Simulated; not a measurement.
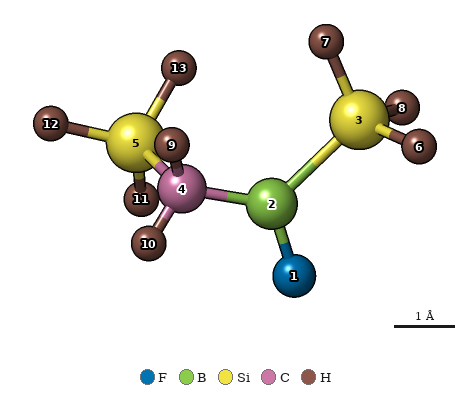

Figure 1. The structure as given in the input (ball-and-stick view, seen at a tilt; atoms are numbered from 1 in the order of the input). Bond lengths as drawn: B–C 1.54 Å, B–F 1.33 Å, B–Si 2.04 Å, C–H 1.09 Å, C–Si 1.89 Å and H–Si 1.49 Å.

Molecular dynamics, with input and output: CH₈BFSi₂

- system: CH₈BFSi₂
- method: RKS BLYP/def2-SVP

The geometry comes from this level: PBE0-D4/def2-TZVP. Figures and captions count atoms from 1; the log counts them from 0 in places.

## What the program printed
```
Functional definition: BLYP
  name "BLYP"
  cite "Becke, Phys. Rev. A 38, 3098 (1988) doi:10.1103/PhysRevA.38.3098"
  cite "Lee, Yang & Parr, Phys. Rev. B 37, 785 (1988) doi:10.1103/PhysRevB.37.785"
  parameter beta = 0.0042
  parameter a = 0.04918
  parameter b = 0.132
  parameter c = 0.2533
  parameter d = 0.349
  exchange = b88_x(beta = beta)
  correlation = lyp_c(a = a, b = b, c = c, d = d)
1316 factors; their error is unknown
mean field evaluation 1: about -20298.2273 eV, gradient 5.9e1 eV
mean field evaluation 2: about -20287.0511 eV, gradient 8.3e1 eV
mean field evaluation 4: about -20306.6722 eV, gradient 2.8e0 eV
mean field evaluation 8: about -20306.6977 eV, gradient 1.3e-1 eV
mean field evaluation 16: about -20306.6080 eV, gradient 2.0e-4 eV
mean field -20306.60800015 eV, -746.2540796921 hartree, gradient 6.8e-5 eV, S^2 0.000000; 0 other end points of the search recorded, 0 dependent functions left out
the calculation of the forces begins
reference -20306.60838806 eV, -746.2540939477 hartree; 28, 28 occupied and 90, 90 virtual orbitals, 1316 factors
md step     0: t =     0.00 fs  T =   300.0 K  F+E_penalty+E_count = -20306.60800015 eV  E_kin = 0.426558 eV  conserved = -20306.18144215 eV  (27 SCF iters)
these checks for a lower state are left out or cut short: starts, cluster_reference, orbital_swaps, neighbouring_geometries, increment
1316 factors; their error is unknown
mean field -20306.57588548 eV, -746.2528994998 hartree, gradient 1.8e-5 eV, S^2 0.000000; 0 other end points of the search recorded, 0 dependent functions left out
[... from here on the field's lines of each further geometry are left out, up to the last ...]
md step     1: t =     1.00 fs  T =   278.2 K  F+E_penalty+E_count = -20306.57588548 eV  E_kin = 0.395588 eV  conserved = -20306.18029772 eV  (30 SCF iters)
md step     2: t =     2.00 fs  T =   243.7 K  F+E_penalty+E_count = -20306.52542392 eV  E_kin = 0.346550 eV  conserved = -20306.17888080 eV  (30 SCF iters)
md step     3: t =     3.00 fs  T =   211.3 K  F+E_penalty+E_count = -20306.47852617 eV  E_kin = 0.300422 eV  conserved = -20306.17812909 eV  (30 SCF iters)
md step     4: t =     4.00 fs  T =   189.1 K  F+E_penalty+E_count = -20306.44707351 eV  E_kin = 0.268834 eV  conserved = -20306.17829554 eV  (31 SCF iters)
md step     5: t =     5.00 fs  T =   176.1 K  F+E_penalty+E_count = -20306.42912189 eV  E_kin = 0.250381 eV  conserved = -20306.17884508 eV  (30 SCF iters)
md step     6: t =     6.00 fs  T =   167.0 K  F+E_penalty+E_count = -20306.41640579 eV  E_kin = 0.237406 eV  conserved = -20306.17916960 eV  (30 SCF iters)
md step     7: t =     7.00 fs  T =   157.6 K  F+E_penalty+E_count = -20306.40309569 eV  E_kin = 0.224124 eV  conserved = -20306.17922448 eV  (30 SCF iters)
md step     8: t =     8.00 fs  T =   146.5 K  F+E_penalty+E_count = -20306.38717870 eV  E_kin = 0.208311 eV  conserved = -20306.17921793 eV  (30 SCF iters)
md step     9: t =     9.00 fs  T =   133.4 K  F+E_penalty+E_count = -20306.36830364 eV  E_kin = 0.189714 eV  conserved = -20306.17905017 eV  (30 SCF iters)
md step    10: t =    10.00 fs  T =   120.7 K  F+E_penalty+E_count = -20306.34950618 eV  E_kin = 0.171669 eV  conserved = -20306.17841813 eV  (31 SCF iters)
md step    11: t =    11.00 fs  T =   115.5 K  F+E_penalty+E_count = -20306.34105021 eV  E_kin = 0.164267 eV  conserved = -20306.17749652 eV  (30 SCF iters)
md step    12: t =    12.00 fs  T =   127.0 K  F+E_penalty+E_count = -20306.35689863 eV  E_kin = 0.180576 eV  conserved = -20306.17719209 eV  (31 SCF iters)
md step    13: t =    13.00 fs  T =   157.5 K  F+E_penalty+E_count = -20306.40111854 eV  E_kin = 0.223965 eV  conserved = -20306.17823149 eV  (31 SCF iters)
md step    14: t =    14.00 fs  T =   196.3 K  F+E_penalty+E_count = -20306.45774750 eV  E_kin = 0.279041 eV  conserved = -20306.18006692 eV  (30 SCF iters)
md step    15: t =    15.00 fs  T =   224.8 K  F+E_penalty+E_count = -20306.49920834 eV  E_kin = 0.319652 eV  conserved = -20306.18127284 eV  (29 SCF iters)
md step    16: t =    16.00 fs  T =   231.1 K  F+E_penalty+E_count = -20306.50745928 eV  E_kin = 0.328637 eV  conserved = -20306.18094343 eV  (30 SCF iters)
md step    17: t =    17.00 fs  T =   218.6 K  F+E_penalty+E_count = -20306.48764629 eV  E_kin = 0.310778 eV  conserved = -20306.17940335 eV  (28 SCF iters)
md step    18: t =    18.00 fs  T =   202.6 K  F+E_penalty+E_count = -20306.46306897 eV  E_kin = 0.288069 eV  conserved = -20306.17793872 eV  (30 SCF iters)
md step    19: t =    19.00 fs  T =   197.7 K  F+E_penalty+E_count = -20306.45557653 eV  E_kin = 0.281102 eV  conserved = -20306.17781758 eV  (30 SCF iters)
the calculation of the forces begins
reference -20306.46743919 eV, -746.2489141721 hartree; 28, 28 occupied and 90, 90 virtual orbitals, 1316 factors
1316 factors; their error is unknown
mean field evaluation 192: about -20306.4671 eV, gradient 2.4e-2 eV
mean field -20306.46705338 eV, -746.2488999941 hartree, gradient 2.1e-5 eV, S^2 0.000000; 1 other end points of the search recorded, 0 dependent functions left out
the calculation of the forces begins
reference -20306.46743919 eV, -746.2489141721 hartree; 28, 28 occupied and 90, 90 virtual orbitals, 1316 factors
md step    20: t =    20.00 fs  T =   205.2 K  F+E_penalty+E_count = -20306.46705338 eV  E_kin = 0.291834 eV  conserved = -20306.17898802 eV  (29 SCF iters)
```

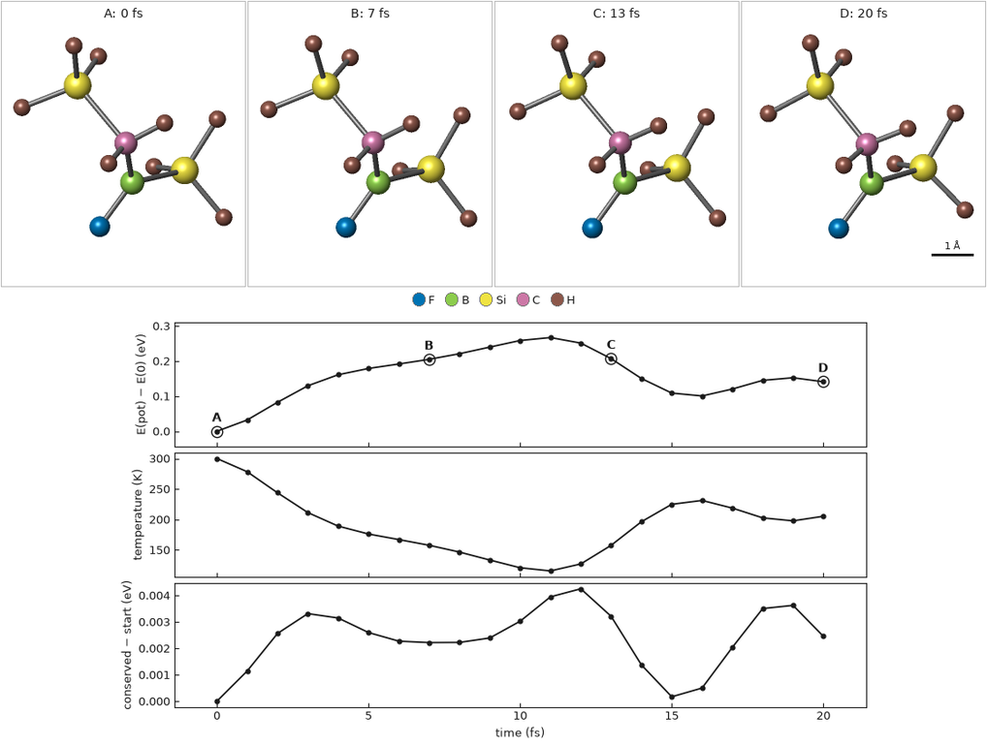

Figure 2. Frames of the molecular dynamics (ball-and-stick, seen at a tilt) above the curves, on which the letters mark them. The trajectory kept here has 21 frames over 20 fs. The temperature starts at 300 K, ranges from 116 to 300 K and averages 182 K over the second half. The potential energy ends 0.141 eV above its first value. The conserved quantity stays within 0.0043 eV. After an unweighted best fit of the last frame on the first, the root-mean-square displacement is 0.14 Å, and H11 has moved furthest (0.24 Å).

```
Total energy: -20306.46743919 eV, -746.2489141721 hartree
Atom 0 at    -2.133899     0.042204     0.869859 Å, force     0.494602    -0.079085     0.103781 eV/Å
Atom 1 at    -0.811625     0.279104     0.655863 Å, force    -0.491610     0.574648    -0.790944 eV/Å
Atom 2 at     0.572177    -0.262819     2.046809 Å, force     1.105973    -0.545708    -0.850265 eV/Å
Atom 3 at    -0.430645     0.989116    -0.723555 Å, force    -0.556076    -0.491539     0.455740 eV/Å
Atom 4 at     0.136262    -0.467071    -1.835962 Å, force     0.508349    -0.522162     0.553588 eV/Å
Atom 5 at     0.382783     0.538020     3.232846 Å, force    -0.226319     0.553920     1.038060 eV/Å
Atom 6 at     2.022791     0.040649     1.581439 Å, force    -0.711194    -0.125670     0.106990 eV/Å
Atom 7 at     0.550595    -1.726607     2.410981 Å, force    -0.110504     0.086959     0.010499 eV/Å
Atom 8 at     0.378335     1.735378    -0.601693 Å, force     0.018237     0.030655    -0.152540 eV/Å
Atom 9 at    -1.346153     1.405603    -1.228591 Å, force     0.453181     0.066343     0.243486 eV/Å
Atom 10 at    -1.025737    -1.414316    -1.862584 Å, force    -0.004024    -0.024317    -0.260261 eV/Å
Atom 11 at     0.575684    -0.045004    -3.194304 Å, force    -0.064052     0.076315    -0.191838 eV/Å
Atom 12 at     1.296295    -1.254792    -1.191722 Å, force    -0.416563     0.399641    -0.266295 eV/Å
Dipole moment:     0.039868     0.184435    -0.206496 e Å
```

## Trajectory as extended XYZ (Å, eV, eV/Å), 8 of the 21 frames kept, from step=0 to step=20
```
13
Properties=species:S:1:pos:R:3:forces:R:3 step=0 time_fs=0.0 energy=-20306.60800 temperature=300.0
F    -2.0696    0.0205    0.8845   -0.6582  -0.1410   0.1559
B    -0.7836    0.2905    0.6512    0.3121   0.0363   0.1253
Si    0.5470   -0.2319    2.1098   -0.0463   0.0455  -0.0807
C    -0.4002    0.9132   -0.7098    0.0105  -0.0595   0.1258
Si    0.1017   -0.4608   -1.9071    0.0772  -0.1656  -0.1871
H     0.2429    0.5087    3.3667   -0.0381   0.1161   0.2420
H     1.9462    0.0839    1.7102    0.2569   0.0433  -0.0323
H     0.4605   -1.6893    2.4055   -0.0010  -0.2598   0.0784
H     0.4802    1.5588   -0.6344    0.4058   0.3246   0.0244
H    -1.2267    1.4603   -1.1750   -0.3970   0.2753  -0.2209
H    -1.0462   -1.3680   -2.1631   -0.1935  -0.1651  -0.0558
H     0.5493    0.1352   -3.1921    0.0826   0.0909  -0.2450
H     1.2187   -1.2558   -1.3317    0.1891  -0.1411   0.0699
13
Properties=species:S:1:pos:R:3:forces:R:3 step=3 time_fs=3.0 energy=-20306.47853 temperature=211.3
F    -2.0789    0.0240    0.8832   -0.5366  -0.0900   0.0291
B    -0.7907    0.2875    0.6427    0.4841  -0.0480   0.5175
Si    0.5523   -0.2356    2.1008    0.6061  -0.4591  -1.3410
C    -0.3926    0.9077   -0.7087   -0.0582   0.7539  -0.1762
Si    0.1048   -0.4547   -1.8905    0.5979  -0.8212  -0.0752
H     0.2304    0.4487    3.3126   -0.1868   0.8440   1.2640
H     1.9748    0.1155    1.6251   -0.4626  -0.2198   0.3376
H     0.4194   -1.6862    2.4473    0.1616  -0.1848  -0.0816
H     0.4534    1.6250   -0.6858    0.1094  -0.1138   0.2158
H    -1.2474    1.4250   -1.1662   -0.3733   0.1911  -0.2318
H    -1.0581   -1.3329   -2.1697   -0.1888  -0.3052   0.1163
H     0.5139    0.0464   -3.2186    0.2440   0.3038  -0.2963
H     1.2642   -1.2404   -1.2700   -0.3968   0.1492  -0.2782
13
Properties=species:S:1:pos:R:3:forces:R:3 step=6 time_fs=6.0 energy=-20306.41641 temperature=167.0
F    -2.0905    0.0271    0.8820   -0.2015  -0.0231  -0.0853
B    -0.7942    0.2841    0.6382    0.3198  -0.0649   0.7192
Si    0.5591   -0.2406    2.0882    0.1872  -0.2123  -0.3689
C    -0.3858    0.9076   -0.7090   -0.7556   1.7815  -0.6687
Si    0.1097   -0.4511   -1.8742    0.5139  -1.1039  -0.7892
H     0.2055    0.4523    3.3520    0.1343   0.3865   0.2861
H     1.9682    0.1295    1.5676   -0.5110  -0.2976   0.4846
H     0.3921   -1.6975    2.4821    0.2912   0.1127  -0.2424
H     0.4359    1.6816   -0.7190   -0.2715  -0.5508   0.3266
H    -1.2943    1.4037   -1.1745    0.4671  -0.2403   0.1674
H    -1.0841   -1.3221   -2.1662    0.1280  -0.1579   0.3007
H     0.4979   -0.0180   -3.2664    0.1777   0.2484   0.2343
H     1.2790   -1.2143   -1.2305   -0.4795   0.1217  -0.3644
13
Properties=species:S:1:pos:R:3:forces:R:3 step=9 time_fs=9.0 energy=-20306.36830 temperature=133.4
F    -2.1031    0.0301    0.8805    0.1914   0.0291  -0.1574
B    -0.7952    0.2803    0.6393    0.0230   0.0289   0.5672
Si    0.5664   -0.2462    2.0746   -0.8214   0.1395   1.0250
C    -0.3843    0.9195   -0.7137   -1.2178   1.0142  -0.3375
Si    0.1160   -0.4507   -1.8604   -0.0512  -0.9108  -1.4416
H     0.1918    0.4888    3.4160    0.4495  -0.2256  -0.8592
H     1.9223    0.1193    1.5495    0.1649  -0.1457   0.2895
H     0.3891   -1.7005    2.4967    0.3268   0.2079  -0.2872
H     0.4012    1.6973   -0.7249    0.2097  -0.0772   0.3185
H    -1.3084    1.3665   -1.1721    0.2878  -0.0091   0.0431
H    -1.0999   -1.3251   -2.1377    0.3458  -0.0256   0.3610
H     0.4972   -0.0610   -3.2954    0.0910   0.1948   0.6023
H     1.2563   -1.1798   -1.2201    0.0007  -0.2203  -0.1239
13
Properties=species:S:1:pos:R:3:forces:R:3 step=11 time_fs=11.0 energy=-20306.34105 temperature=115.5
F    -2.1111    0.0322    0.8791    0.4091   0.0447  -0.1665
B    -0.7955    0.2779    0.6426   -0.1648   0.1371   0.3119
Si    0.5701   -0.2498    2.0670   -1.3414   0.2471   1.4296
C    -0.3879    0.9319   -0.7184   -0.9682   0.0668   0.2080
Si    0.1203   -0.4521   -1.8535   -0.3912  -0.6153  -1.4668
H     0.2025    0.5057    3.4239    0.4753  -0.3600  -1.0576
H     1.8955    0.1046    1.5525    0.7171   0.0100   0.0613
H     0.4026   -1.6931    2.4930    0.2846   0.0655  -0.2356
H     0.3846    1.7006   -0.7135    0.5314   0.3084   0.2598
H    -1.3027    1.3397   -1.1676   -0.3294   0.3887  -0.2733
H    -1.0951   -1.3291   -2.1017    0.2993  -0.0446   0.3063
H     0.5016   -0.0801   -3.2880    0.0823   0.2116   0.5237
H     1.2382   -1.1653   -1.2206    0.3959  -0.4601   0.0993
13
Properties=species:S:1:pos:R:3:forces:R:3 step=14 time_fs=14.0 energy=-20306.45775 temperature=196.3
F    -2.1215    0.0355    0.8764    0.6117   0.0325  -0.1124
B    -0.7974    0.2752    0.6494   -0.3993   0.3263  -0.1586
Si    0.5722   -0.2545    2.0591   -0.9691   0.3192   0.9088
C    -0.3987    0.9508   -0.7238   -0.3720  -0.0845   0.5940
Si    0.1257   -0.4557   -1.8466   -0.2396  -0.3974  -0.6619
H     0.2509    0.5071    3.3640    0.2641  -0.1293  -0.5084
H     1.9072    0.0838    1.5603    0.6911   0.0504  -0.0380
H     0.4422   -1.6806    2.4717    0.1564  -0.2932  -0.0934
H     0.3930    1.7244   -0.6789    0.0122  -0.0432   0.0962
H    -1.3191    1.3290   -1.1811   -0.3170   0.5257  -0.2678
H    -1.0689   -1.3397   -2.0271    0.0098  -0.2002   0.1263
H     0.5146   -0.0928   -3.2439    0.1404   0.2903  -0.0214
H     1.2399   -1.1762   -1.2137    0.4113  -0.3965   0.1366
13
Properties=species:S:1:pos:R:3:forces:R:3 step=17 time_fs=17.0 energy=-20306.48765 temperature=218.6
F    -2.1291    0.0389    0.8731    0.6422  -0.0138  -0.0079
B    -0.8024    0.2752    0.6549   -0.5284   0.4926  -0.5804
Si    0.5716   -0.2584    2.0538    0.4244  -0.1913  -0.6174
C    -0.4127    0.9694   -0.7252   -0.5678   0.2441   0.4084
Si    0.1305   -0.4606   -1.8418    0.3491  -0.5260   0.3973
H     0.3209    0.5007    3.2662   -0.1203   0.5616   0.8423
H     1.9724    0.0659    1.5667   -0.2076  -0.0954   0.1102
H     0.4954   -1.6911    2.4419    0.0219  -0.3265  -0.0070
H     0.4031    1.7447   -0.6364   -0.4859  -0.4126  -0.1048
H    -1.3559    1.3600   -1.2139    0.6364   0.1425   0.2560
H    -1.0412   -1.3669   -1.9417   -0.1722  -0.2567  -0.0775
H     0.5395   -0.0809   -3.2012    0.1498   0.2968  -0.4792
H     1.2731   -1.2185   -1.1973   -0.1417   0.0847  -0.1399
13
Properties=species:S:1:pos:R:3:forces:R:3 step=20 time_fs=20.0 energy=-20306.46705 temperature=205.2
F    -2.1339    0.0422    0.8699    0.4946  -0.0791   0.1038
B    -0.8116    0.2791    0.6559   -0.4916   0.5746  -0.7909
Si    0.5722   -0.2628    2.0468    1.1060  -0.5457  -0.8503
C    -0.4306    0.9891   -0.7236   -0.5561  -0.4915   0.4557
Si    0.1363   -0.4671   -1.8360    0.5083  -0.5222   0.5536
H     0.3828    0.5380    3.2328   -0.2263   0.5539   1.0381
H     2.0228    0.0406    1.5814   -0.7112  -0.1257   0.1070
H     0.5506   -1.7266    2.4110   -0.1105   0.0870   0.0105
H     0.3783    1.7354   -0.6017    0.0182   0.0307  -0.1525
H    -1.3462    1.4056   -1.2286    0.4532   0.0663   0.2435
H    -1.0257   -1.4143   -1.8626   -0.0040  -0.0243  -0.2603
H     0.5757   -0.0450   -3.1943   -0.0641   0.0763  -0.1918
H     1.2963   -1.2548   -1.1917   -0.4166   0.3996  -0.2663
```

This output came from the following input.

## Input file
```yaml
crystal:
  periodic: [false, false, false]
  atoms:
    - {symbol: F, position_ang: [-2.069621, 0.020502, 0.884492]}
    - {symbol: B, position_ang: [-0.783566, 0.290493, 0.651164]}
    - {symbol: Si, position_ang: [0.547010, -0.231855, 2.109778]}
    - {symbol: C, position_ang: [-0.400227, 0.913228, -0.709815]}
    - {symbol: Si, position_ang: [0.101656, -0.460841, -1.907149]}
    - {symbol: H, position_ang: [0.242924, 0.508684, 3.366718]}
    - {symbol: H, position_ang: [1.946233, 0.083882, 1.710234]}
    - {symbol: H, position_ang: [0.460541, -1.689339, 2.405542]}
    - {symbol: H, position_ang: [0.480247, 1.558792, -0.634418]}
    - {symbol: H, position_ang: [-1.226685, 1.460323, -1.175028]}
    - {symbol: H, position_ang: [-1.046152, -1.367996, -2.163057]}
    - {symbol: H, position_ang: [0.549303, 0.135217, -3.192069]}
    - {symbol: H, position_ang: [1.218739, -1.255789, -1.331692]}
basis:
  gaussian: {orbitals: def2-SVP}
hamiltonian: {xc: {name: BLYP}}
md: {timestep: 1 fs, n_steps: 20, ensemble: nvt_nose_hoover, temperature: 300, initial_velocities: maxwell_boltzmann, seed: 423}
```

Launch command:
```bash
dft run in.yaml --threads 4 --pin off --events-out ev --progress --plain --max-ram 10444MiB
```

## Key numbers

- outcome: finished
- mean temperature over the second half: 182 K
- trajectory: 20 steps, 20 fs
- ensemble: nvt_nose_hoover
- temperature in the input: 300 K
- time step: 1 fs
- potential energy (last step): −20306.4674 eV
- SCF solution under orbital rotations (last step): stable
- largest force (length of the vector) (last step): 1.498 eV/Å
- dipole moment (last step): 1.34 D
- hardware: 4 threads of Arm Neoverse V1, 23 GiB of memory available, shared host
- wall time: 28 s (CPU time 1.8 min)
- peak memory: 0.49 GiB

## Notes

So short a trajectory is not equilibrated. The temperature stays far from the 300 K of the thermostat over the second half: the run isn't equilibrated.
